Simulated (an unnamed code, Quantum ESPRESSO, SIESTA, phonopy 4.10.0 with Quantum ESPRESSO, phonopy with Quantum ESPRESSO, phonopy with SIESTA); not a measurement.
# KCaF3 (Pm-3m): converging finite-displacement phonons

Aim: how the phonons of KCaF3 (Pm-3m) from displaced cells move with one setting.

Main program and level: Quantum ESPRESSO 7.5; DFT LDA, plane waves, GBRV ultrasoft pseudopotentials (first level).

## 1. Set-up

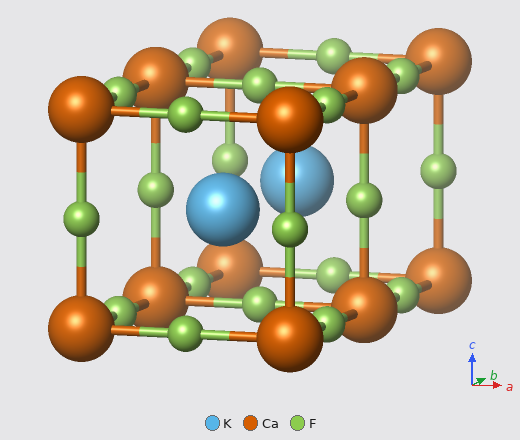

The cell as given, slightly off an axis (potassium blue, calcium orange, fluorine green). 1×2×1 cells are drawn. Some periodic images of atoms are drawn too.

## 2. A first look

A cheap run with smearing and empty bands tells whether the crystal has a gap, which sets the smearing width and the k meshes later on.

This step: DFT LDA, scalar-relativistic, plane waves, PAW; PAW set soft_1 (unnamed code).

input.yaml reads:

```yaml
crystal:
  lattice:
    - [4.481726, 0.0, 0.0]
    - [0.0, 4.481726, 0.0]
    - [0.0, 0.0, 4.481726]
  atoms:
    - { symbol: K, position: [0.5, 0.5, 0.5] }
    - { symbol: Ca, position: [0.0, 0.0, 0.0] }
    - { symbol: F, position: [0.0, 0.5, 0.0] }
    - { symbol: F, position: [0.0, 0.0, 0.5] }
    - { symbol: F, position: [0.5, 0.0, 0.0] }
kpoints:
  mp_grid: { grid: [4, 4, 4] }
hamiltonian:
  xc: lda
  pseudopotentials: { kind: paw, paw: { folder: soft_1 }, xc_functional: pbe }
scf:
  occupations: { method: gaussian, width: 0.1 }
output:
  forces: true
  stress: true
  eigenvalues: true
```

On the command line:

```
dft run input.yaml --threads 2 --pin off --max-ram 5120MiB --backend cpu --events-out ev --progress --plain --runs-dir out
```

Numbers of over 12 decimals in the logs are rounded to 6 here.

Output:

```text
Engine: dft, x86_64-unknown-linux-gnu
Pseudopotentials: kind: paw
Pseudopotential: K, paw, valence charge 9, recommended cutoff 420 eV (normal), soft_1/K.paw
Pseudopotential: Ca, paw, valence charge 10, recommended cutoff 420 eV (normal), soft_1/Ca.paw
Pseudopotential: F, paw, valence charge 7, recommended cutoff 420 eV (normal), soft_1/F.paw
Functional definition: SPW92
  exchange = slater_x
  correlation = pw_c
Crystal: 5 atoms, lattice volume = 90.019 Å³
Basis set: ecut = 420 eV, 1791 PW (Γ)
Bands: 25, of which v1, the nominal top of the filled ones, is band 20 counted from 1 (19 counted from 0)
Symmetry: 48 space group operations
Space group: Pm-3m (ITA 221), of the structure as read, at distance tolerance 4.5e-5 Å
k-points: 10 of 64
Non-local potential: K, projectors of the file, l = 0: 3, l = 1: 2, l = 2: 2
Non-local potential: Ca, projectors of the file, l = 0: 3, l = 1: 2, l = 2: 2
[...]
Σ components = -5658.967253   (vs F -5658.967253, Δ=0.00e0)
--- Forces (eV/Å), atoms counted from 1 ---
  atom   1  K      0.00000000     0.00000000     0.00000000
  atom   2  Ca    -0.00000000     0.00000000     0.00000000
  atom   3  F      0.00000000    -0.00000000     0.00000000
  atom   4  F      0.00000000     0.00000000    -0.00000000
  atom   5  F      0.00000000    -0.00000000    -0.00000000
  max |Σ_I F_I| component: 4.42e-29 eV/Å
--- Stress (GPa, compression-positive) ---
       -5.333500       0.000000       0.000000
        0.000000      -5.333500      -0.000000
        0.000000      -0.000000      -5.333500
  P = ⅓ Tr σ = -5.3335 GPa (-53.335 kbar)
--- Band table (eV; the first three rows and the last of 10) ---
  k-point 0: bands = [... 16 lower, 0.3452, 0.5537, 0.5537, 0.5537, 6.5391, 9.4311, 9.4312, 9.4312]
  k-point 1: bands = [... 16 lower, 0.2476, 0.2798, 0.5124, 0.5124, 7.2935, 9.5977, 9.7885, 9.7885]
  k-point 2: bands = [... 16 lower, 0.0991, 0.2162, 0.4845, 0.4845, 8.6379, 9.2352, 9.8032, 10.2302]
  k-point 9: bands = [... 16 lower, -0.5627, 0.7332, 0.7332, 0.7332, 10.2345, 10.2345, 10.2345, 10.5860]
[key lines of the parts left out:]
SCF converged after 9 iterations
Free energy (F): -5658.967253 eV
Fermi energy:    3.637161 eV
```

Elapsed: 1.2 s, on 2 threads of Intel Xeon at 2.70GHz, shared host; peak memory 0.33 GiB; 2 s of CPU time.

Numbers from this step:

```yaml
pressure: -5.333 GPa
gap_on_the_k_mesh: 5.806 eV
volume_per_atom: 18.00 Å³
```

A gap of 5.8 eV opens on this mesh, so the crystal is taken as an insulator; the start stands at -5.3 GPa.

## 3. The level's own cell, Quantum ESPRESSO LDA

A level has its own equilibrium cell, which is sought here; levels that aren't relaxed below take the first one's cell. Plane waves with GBRV ultrasoft potentials: the basis doesn't move with the atoms and converges with the cutoff.

This step: DFT LDA, plane waves, GBRV ultrasoft pseudopotentials (Quantum ESPRESSO 7.5).

relax.py reads:

```python
import os
import numpy as np
from ase.io import read, write
from ase.calculators.espresso import Espresso, EspressoProfile
from ase.constraints import FixSymmetry
from ase.optimize import BFGS
from ase.filters import FrechetCellFilter

def calculator(label):
    return Espresso(profile=EspressoProfile(command='mpirun -n 2 pw.x -nk 2', pseudo_dir=os.path.abspath('pseudo')), directory=label,
                    pseudopotentials={'K': 'K.upf', 'Ca': 'Ca.upf', 'F': 'F.upf'}, kpts=(4, 4, 4),
                    input_data=dict(ecutwfc=61.0, ecutrho=366.0, occupations='smearing', smearing='gaussian', degauss=0.002, conv_thr=1e-10,
                                    mixing_beta=0.7, electron_maxstep=200, tprnfor=True, tstress=True))

atoms = read('POSCAR')
atoms.set_constraint(FixSymmetry(atoms, symprec=1e-3))
atoms.calc = calculator('relax')
opt = BFGS(FrechetCellFilter(atoms), trajectory='relax.traj')
if not opt.run(fmax=0.002, steps=80):
    raise RuntimeError('relaxation not converged')
print('cell', atoms.cell.cellpar().round(4), 'volume per atom', round(atoms.get_volume() / len(atoms), 4))
```

POSCAR reads:

```
K  Ca F 
 1.0000000000000000
     4.4817260000000001    0.0000000000000000    0.0000000000000000
     0.0000000000000000    4.4817260000000001    0.0000000000000000
     0.0000000000000000    0.0000000000000000    4.4817260000000001
 K   Ca  F  
   1   1   3
Direct
  0.5000000000000000  0.5000000000000000  0.5000000000000000
  0.0000000000000000  0.0000000000000000  0.0000000000000000
  0.0000000000000000  0.5000000000000000  0.0000000000000000
  0.0000000000000000  0.0000000000000000  0.5000000000000000
  0.5000000000000000  0.0000000000000000  0.0000000000000000
```

On the command line:

```
python relax.py
```

Output:

```text
[clock times left out]
Step          Energy          fmax
BFGS:    0    -3786.873413        0.604202
BFGS:    1    -3786.888533        0.579834
BFGS:    2    -3787.040344        0.095141
BFGS:    3    -3787.044327        0.013855
BFGS:    4    -3787.044309        0.000326
cell [ 4.3198  4.3198  4.3198 90.     90.     90.    ] volume per atom 16.1218
```

Relaxation path:

```tsv
step	energy less that of the first step (eV)	volume (Å³)
1	0.0000	90.02
2	-0.0151	89.55
3	-0.1669	79.43
4	-0.1709	80.78
5	-0.1709	80.61
```

```tsv
conventional cell, symmetrised	before	after	change
a (Å)	4.482	4.320	-3.6 %
b (Å)	4.482	4.320	-3.6 %
c (Å)	4.482	4.320	-3.6 %
volume (Å³/atom)	18.00	16.12	-10.5 %
```

Final coordinates:

```xyz
5
Lattice="4.3198 0.0000 0.0000 0.0000 4.3198 0.0000 0.0000 0.0000 4.3198" Properties=species:S:1:pos:R:3 pbc="T T T"
K     2.1599    2.1599    2.1599
Ca    0.0000    0.0000    0.0000
F     0.0000    2.1599    0.0000
F     0.0000    0.0000    2.1599
F     2.1599    0.0000    0.0000
```

Numbers from this step:

- volume per atom: 16.12 Å³

The cutoff is raised for this step, since the stress converges more slowly than the forces and a low one would shrink the cell.

## 4. Forces on displaced atoms, Quantum ESPRESSO LDA (own cell)

At the zone centre all cells move alike, so single atoms of the unit cell are moved, by 0.02 Å along the few directions that symmetry leaves unlike. A plane-wave run of another program serves as the yardstick of the series.

forces.py reads:

```python
import os
import numpy as np
from ase.io import read, write
from ase.calculators.espresso import Espresso, EspressoProfile
from glob import glob

def calculator(label):
    return Espresso(profile=EspressoProfile(command='mpirun -n 2 pw.x -nk 2', pseudo_dir=os.path.abspath('pseudo')), directory=label,
                    pseudopotentials={'K': 'K.upf', 'Ca': 'Ca.upf', 'F': 'F.upf'}, kpts=(4, 4, 4),
                    input_data=dict(ecutwfc=45.0, ecutrho=270.0, occupations='smearing', smearing='gaussian', degauss=0.002, conv_thr=1e-10,
                                    mixing_beta=0.7, electron_maxstep=200, tprnfor=True, tstress=False))

forces = []
for name in sorted(glob('POSCAR-*')):
    atoms = read(name, format='vasp')
    atoms.calc = calculator(name.replace('POSCAR', 'disp'))
    forces.append(atoms.get_forces())
    print(name, 'energy', round(atoms.get_potential_energy(), 6), 'eV  largest force', round(float(abs(forces[-1]).max()), 5), 'eV/A', flush=True)
np.save('forces.npy', np.array(forces))
```

POSCAR reads:

```
K  Ca F 
 1.0000000000000000
     4.3197753999999975    0.0000000000000000    0.0000000000000000
     0.0000000000000000    4.3197753999999975    0.0000000000000000
     0.0000000000000000    0.0000000000000000    4.3197753999999975
 K   Ca  F  
   1   1   3
Direct
  0.5000000000000000  0.5000000000000000  0.5000000000000000
  0.0000000000000000  0.0000000000000000  0.0000000000000000
  0.0000000000000000  0.5000000000000000  0.0000000000000000
  0.0000000000000000  0.0000000000000000  0.5000000000000000
  0.5000000000000000  0.0000000000000000  0.0000000000000000
```

displace.py reads:

```python
import phonopy
from phonopy.interface.calculator import read_crystal_structure, write_supercells_with_displacements

cell, info = read_crystal_structure('POSCAR', interface_mode='vasp')
ph = phonopy.Phonopy(cell, supercell_matrix=[1, 1, 1], primitive_matrix='P')
ph.generate_displacements(distance=0.02)
write_supercells_with_displacements('vasp', ph.supercell, ph.supercells_with_displacements)
ph.save('phonopy_disp.yaml')
print(len(ph.supercells_with_displacements), 'displaced supercells of', len(ph.supercell), 'atoms')
```

On the command line:

```
python displace.py
python forces.py
```

Output:

```text
POSCAR-001 energy -3787.033735 eV  largest force 0.02006 eV/A
POSCAR-002 energy -3787.031581 eV  largest force 0.22093 eV/A
POSCAR-003 energy -3787.032578 eV  largest force 0.164 eV/A
```

The largest force components lie between 0.020 and 0.22 eV/Å. The forces are taken at 45 Ry, well under the cutoff of the relaxation, so they carry a larger basis error.

## 5. Force constants by phonopy, Quantum ESPRESSO LDA (own cell)

Forces over shifts give the constants, symmetry fills in the rest, and the drift of the forces is removed so that the acoustic modes vanish at Γ.

phonons.py reads:

```python
import numpy as np
import phonopy

ph = phonopy.load('phonopy_disp.yaml', produce_fc=False, is_nac=False)
f = np.load('forces.npy')
ph.forces = f - f.mean(axis=1, keepdims=True)
ph.produce_force_constants()
ph.symmetrize_force_constants()
ph.run_qpoints([[0, 0, 0]])
print('THz', np.round(ph.qpoints.frequencies[0], 3))
ph.set_irreps([0, 0, 0], degeneracy_tolerance=0.05)
ph.show_irreps()
```

On the command line:

```
python phonons.py
```

Output:

```text
THz [-1.942 -1.942 -1.942 -0.504 -0.504 -0.504 -0.     0.     0.     5.213
  5.213  5.213 14.221 14.221 14.221]

-------------------------------
  Irreducible representations
-------------------------------
q-point: [0. 0. 0.]
Point group: m-3m
Point group at q-point: m-3m

Original rotation matrices:

     1         2         3         4         5         6
 --------  --------  --------  --------  --------  --------
  1  0  0  -1  0  0   0 -1  0   0  1  0  -1  0  0   1  0  0
  0  1  0   0 -1  0   1  0  0  -1  0  0   0 -1  0   0  1  0
  0  0  1   0  0 -1   0  0  1   0  0 -1   0  0  1   0  0 -1

     7         8         9        10        11        12
 --------  --------  --------  --------  --------  --------
  0  1  0   0 -1  0   1  0  0  -1  0  0   0 -1  0   0  1  0
 -1  0  0   1  0  0   0 -1  0   0  1  0  -1  0  0   1  0  0
  0  0  1   0  0 -1   0  0 -1   0  0  1   0  0 -1   0  0  1

    13        14        15        16        17        18
 --------  --------  --------  --------  --------  --------
 -1  0  0   1  0  0   0  1  0   0 -1  0   0  0  1   0  0 -1
  0  1  0   0 -1  0   1  0  0  -1  0  0   1  0  0  -1  0  0
  0  0 -1   0  0  1   0  0 -1   0  0  1   0  1  0   0 -1  0

    19        20        21        22        23        24
 --------  --------  --------  --------  --------  --------
  0  0  1   0  0 -1   0  0  1   0  0 -1   0  0  1   0  0 -1
  0 -1  0   0  1  0  -1  0  0   1  0  0   0  1  0   0 -1  0
  1  0  0  -1  0  0   0 -1  0   0  1  0  -1  0  0   1  0  0

    25        26        27        28        29        30
 --------  --------  --------  --------  --------  --------
  0  0 -1   0  0  1   0  0 -1   0  0  1   0  0 -1   0  0  1
  1  0  0  -1  0  0   0 -1  0   0  1  0  -1  0  0   1  0  0
  0 -1  0   0  1  0  -1  0  0   1  0  0   0  1  0   0 -1  0

    31        32        33        34        35        36
 --------  --------  --------  --------  --------  --------
  0  0 -1   0  0  1   0  1  0   0 -1  0   1  0  0  -1  0  0
[...]
37        38        39        40        41        42
 --------  --------  --------  --------  --------  --------
[...]
43        44        45        46        47        48
 --------  --------  --------  --------  --------  --------
[...]
Transformation matrix:

 1.000  0.000  0.000
 0.000  1.000  0.000
 0.000  0.000  1.000

Rotation matrices after transformation matrix:

     E         i        C4        S4       C4^2       sgh
 --------  --------  --------  --------  --------  --------
[...]
C4        S4       C4^2       sgh       C2        sgd
 --------  --------  --------  --------  --------  --------
[...]
C4^2       sgh       C2        sgd       C3        S6
 --------  --------  --------  --------  --------  --------
[...]
C2        sgd       C3        S6        C4        S4
 --------  --------  --------  --------  --------  --------
[...]
C3        S6        C2        sgd       C3        S6
 --------  --------  --------  --------  --------  --------
[...]
C4        S4        C3        S6        C4        S4
 --------  --------  --------  --------  --------  --------
[...]
0  1  0   0 -1  0   0  0  1   0  0 -1   0  0  1   0  0 -1
  1  0  0  -1  0  0   1  0  0  -1  0  0   0 -1  0   0  1  0

    C3        S6        C2        sgd       C3        S6
 --------  --------  --------  --------  --------  --------
  0 -1  0   0  1  0  -1  0  0   1  0  0   0 -1  0   0  1  0
  0  0  1   0  0 -1   0  0  1   0  0 -1   0  0 -1   0  0  1
 -1  0  0   1  0  0   0  1  0   0 -1  0   1  0  0  -1  0  0

    C2        sgd       C3        S6        C4        S4
 --------  --------  --------  --------  --------  --------
 -1  0  0   1  0  0   0  1  0   0 -1  0   1  0  0  -1  0  0
  0  0 -1   0  0  1   0  0 -1   0  0  1   0  0 -1   0  0  1
  0 -1  0   0  1  0  -1  0  0   1  0  0   0  1  0   0 -1  0

Character table:

  1 (  -1.942): T1u
    ( 3,   0.0) ( 3, 180.0) ( 1,   0.0) ( 1, 180.0) ( 1, 180.0) ( 1,   0.0)
    ( 1,   0.0) ( 1, 180.0) ( 1, 180.0) ( 1,   0.0) ( 1, 180.0) ( 1,   0.0)
    ( 1, 180.0) ( 1,   0.0) ( 1, 180.0) ( 1,   0.0) ( 0,   0.0) ( 0,   0.0)
    ( 1, 180.0) ( 1,   0.0) ( 0,   0.0) ( 0,   0.0) ( 1,   0.0) ( 1, 180.0)
    ( 0,   0.0) ( 0,   0.0) ( 1, 180.0) ( 1,   0.0) ( 0,   0.0) ( 0,   0.0)
    ( 1,   0.0) ( 1, 180.0) ( 0,   0.0) ( 0,   0.0) ( 1,   0.0) ( 1, 180.0)
    ( 0,   0.0) ( 0,   0.0) ( 1, 180.0) ( 1,   0.0) ( 0,   0.0) ( 0,   0.0)
    ( 1, 180.0) ( 1,   0.0) ( 0,   0.0) ( 0,   0.0) ( 1,   0.0) ( 1, 180.0)

  4 (  -0.504): T2u
    ( 3,   0.0) ( 3, 180.0) ( 1, 180.0) ( 1,   0.0) ( 1, 180.0) ( 1,   0.0)
    ( 1, 180.0) ( 1,   0.0) ( 1, 180.0) ( 1,   0.0) ( 1,   0.0) ( 1, 180.0)
    ( 1, 180.0) ( 1,   0.0) ( 1,   0.0) ( 1, 180.0) ( 0,   0.0) ( 0,   0.0)
    ( 1,   0.0) ( 1, 180.0) ( 0,   0.0) ( 0,   0.0) ( 1, 180.0) ( 1,   0.0)
    ( 0,   0.0) ( 0,   0.0) ( 1,   0.0) ( 1, 180.0) ( 0,   0.0) ( 0,   0.0)
    ( 1, 180.0) ( 1,   0.0) ( 0,   0.0) ( 0,   0.0) ( 1, 180.0) ( 1,   0.0)
    ( 0,   0.0) ( 0,   0.0) ( 1,   0.0) ( 1, 180.0) ( 0,   0.0) ( 0,   0.0)
    ( 1,   0.0) ( 1, 180.0) ( 0,   0.0) ( 0,   0.0) ( 1, 180.0) ( 1,   0.0)

  7 (  -0.000): T1u
[...]
10 (   5.213): T1u
[...]
13 (  14.221): T1u
    ( 3,   0.0) ( 3, 180.0) ( 1,   0.0) ( 1, 180.0) ( 1, 180.0) ( 1,   0.0)
    ( 1,   0.0) ( 1, 180.0) ( 1, 180.0) ( 1,   0.0) ( 1, 180.0) ( 1,   0.0)
    ( 1, 180.0) ( 1,   0.0) ( 1, 180.0) ( 1,   0.0) ( 0,   0.0) ( 0,   0.0)
    ( 1, 180.0) ( 1,   0.0) ( 0,   0.0) ( 0,   0.0) ( 1,   0.0) ( 1, 180.0)
    ( 0,   0.0) ( 0,   0.0) ( 1, 180.0) ( 1,   0.0) ( 0,   0.0) ( 0,   0.0)
    ( 1,   0.0) ( 1, 180.0) ( 0,   0.0) ( 0,   0.0) ( 1,   0.0) ( 1, 180.0)
    ( 0,   0.0) ( 0,   0.0) ( 1, 180.0) ( 1,   0.0) ( 0,   0.0) ( 0,   0.0)
    ( 1, 180.0) ( 1,   0.0) ( 0,   0.0) ( 0,   0.0) ( 1,   0.0) ( 1, 180.0)
```

Numbers from this step:

* highest optical zone-centre mode (no LO-TO term): 474.4 cm⁻¹
* lowest optical zone-centre mode: -64.78 cm⁻¹

No LO-TO term; unit eigenvectors of the mass-weighted matrix. Modes at Γ, with each element's share of the kinetic energy (negative means imaginary):

```tsv
mode	frequency (cm⁻¹)	symmetry	K %	Ca %	F %
1	-64.8	T1u	58	1	41
2	-64.8	T1u	58	1	41
3	-64.8	T1u	58	1	41
4	-16.8	T2u	0	0	100
5	-16.8	T2u	0	0	100
6	-16.8	T2u	0	0	100
7	0.0	T1u	29	29	42
8	0.0	T1u	29	29	42
9	0.0	T1u	29	29	42
10	173.9	T1u	13	42	45
11	173.9	T1u	13	42	45
12	173.9	T1u	13	42	45
13	474.4	T1u	0	28	72
14	474.4	T1u	0	28	72
15	474.4	T1u	0	28	72
```

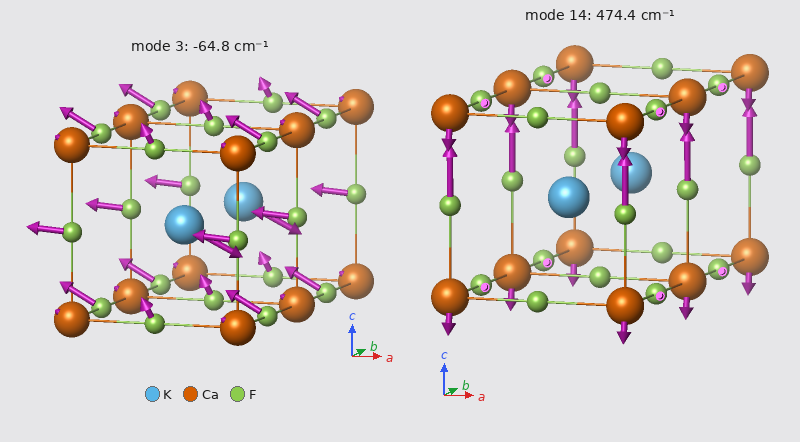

Displacement patterns of modes 3 and 14 at Γ; arrows are exaggerated. 1×2×1 cells are drawn. Some periodic images of atoms are drawn too.

The lowest optical mode at Γ is imaginary, 65i cm⁻¹.

## 6. Forces on displaced atoms, shift 0.02 Å

A small shift can drown in the noise of the forces and a large one picks up anharmonic terms, so the shift is scanned. Strictly confined atomic orbitals (DZP) keep the basis small; forces then carry an error of the basis and a ripple from the real-space grid.

This step: DFT LDA, numerical atomic orbitals (DZP), PseudoDojo norm-conserving pseudopotentials converted to PSML (SIESTA 5.4.2).

forces.py reads:

```python
import os
import numpy as np
from ase.io import read, write
from ase.units import Rydberg
from ase.calculators.siesta import Siesta
from ase.calculators.siesta.parameters import Species
from glob import glob

def calculator(label):
    return Siesta(label='siesta', directory=label, command='mpirun -n 2 siesta < PREFIX.fdf > PREFIX.out', xc='PW92', basis_set='DZP',
                  energy_shift=0.02 * Rydberg, mesh_cutoff=800 * Rydberg, spin='non-polarized', pseudo_path=os.path.abspath('pseudo'), symlink_pseudos=True,
                  species=[Species(symbol=e, basis_set='DZP', pseudopotential=e + '.psml') for e in ['K', 'Ca', 'F']],
                  fdf_arguments={'kgrid.MonkhorstPack': ['6 0 0 0.0', '0 6 0 0.0', '0 0 6 0.0'], 'SCF.DM.Tolerance': 1e-6, 'MaxSCFIterations': 200, 'SCF.MustConverge': True,
                                 'ElectronicTemperature': '0.01 eV', 'SCF.Mixer.Weight': 0.2, 'SCF.Mixer.History': 8, 'Diag.ParallelOverK': True,
                                 'Grid.CellSampling': ['0.5 0.5 0.0', '0.5 0.0 0.5', '0.0 0.5 0.5']})

forces = []
for name in sorted(glob('POSCAR-*')):
    atoms = read(name, format='vasp')
    atoms.calc = calculator(name.replace('POSCAR', 'disp'))
    forces.append(atoms.get_forces())
    print(name, 'energy', round(atoms.get_potential_energy(), 6), 'eV  largest force', round(float(abs(forces[-1]).max()), 5), 'eV/A', flush=True)
np.save('forces.npy', np.array(forces))
```

POSCAR is that of step 4.

displace.py is that of step 4.

On the command line:

```
python displace.py
python forces.py
```

Output:

```text
POSCAR-001 energy -3875.232509 eV  largest force 0.03512 eV/A
POSCAR-002 energy -3875.229408 eV  largest force 0.34498 eV/A
POSCAR-003 energy -3875.230947 eV  largest force 0.25534 eV/A
```

Hardware: 2 MPI ranks.

The largest force components lie between 0.035 and 0.34 eV/Å.

(Continued in part 2 of 3.)

[Host names and launcher messages were left out of these logs when they were recorded.]

[Logs are printed without paths, hosts, clocks, repeated set-up lines and the standing remarks that a program may print on its own settings, such as how far it seeks lower states.]

[Hosts, paths, dates, database ids (printed as entryN), source tags and the programs' standing remarks are cut or masked in the printed files.]
